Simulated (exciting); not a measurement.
# The Zn K edge of ZnF₂, electron and core hole interacting

ZnF₂ (space group P4₂/mnm, No. 136), a = 4.705 Å and c = 3.134 Å. The absorbing Zn atom has six F at 2.01 to 2.05 Å as nearest neighbours. The all-electron program exciting solved the Bethe–Salpeter equation for the Zn K edge on PBEsol bands, with 25 empty bands on 3 × 3 × 5 k-points and a Lorentzian half width of 0.83 eV. One curve leaves out the interaction between the excited electron and the core hole.

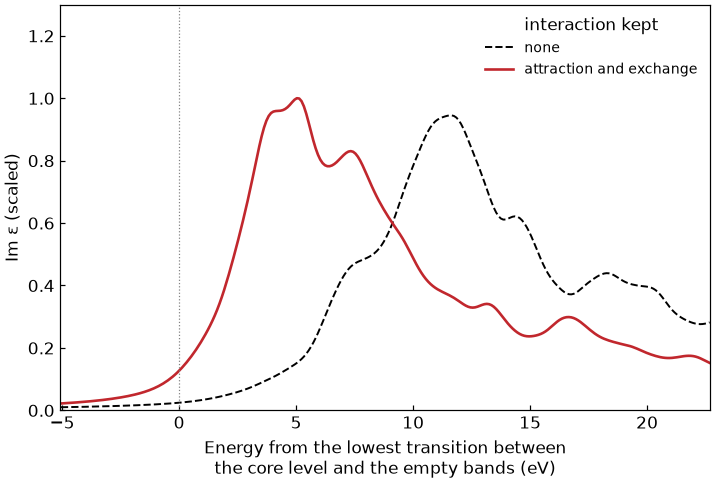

In the range drawn the curve without any interaction is highest at 11.6 eV, the one with the full interaction at 5.1 eV. Of the absorption drawn, the part below 3 eV rises from 2 to 12 %: the attraction between the electron and the hole moves weight down. The first bright line lies 2.1 eV above the plot's zero. On 45 k-points such energies aren't converged. Leaving out the exchange part of the interaction changes the curve by at most 1 % of its height. Small wiggles at higher energy come partly from the coarse mesh.

Unless a measurement is named, the values are calculated.

Measured cost of this study's runs, whether or not they are used above (exciting, PBEsol, LAPW, ZnF2, 6 atoms, k-mesh 3×3×5), on shared hosts:

| run | empty bands | hardware | runs | wall time |
| --- | --- | --- | --- | --- |
| SCF | – | 2 MPI ranks of Intel Xeon at 2.50GHz (Skylake/Cascade Lake) | 2 | 3 to 3.9 min each |
| core-level BSE | 25 | 2 MPI ranks of Intel Xeon at 2.50GHz (Skylake/Cascade Lake) | 1 | 49 min |
| independent-particle core spectrum, from stored matrix elements | 25 | 2 threads of Intel Xeon at 2.50GHz (Skylake/Cascade Lake) | 1 | 3 s |
| core-level BSE without exchange, from stored matrix elements | 25 | 2 threads of Intel Xeon at 2.50GHz (Skylake/Cascade Lake) | 1 | 27 s |

Each time is that of one step. Some steps read the files of earlier runs, which need not all be listed here.
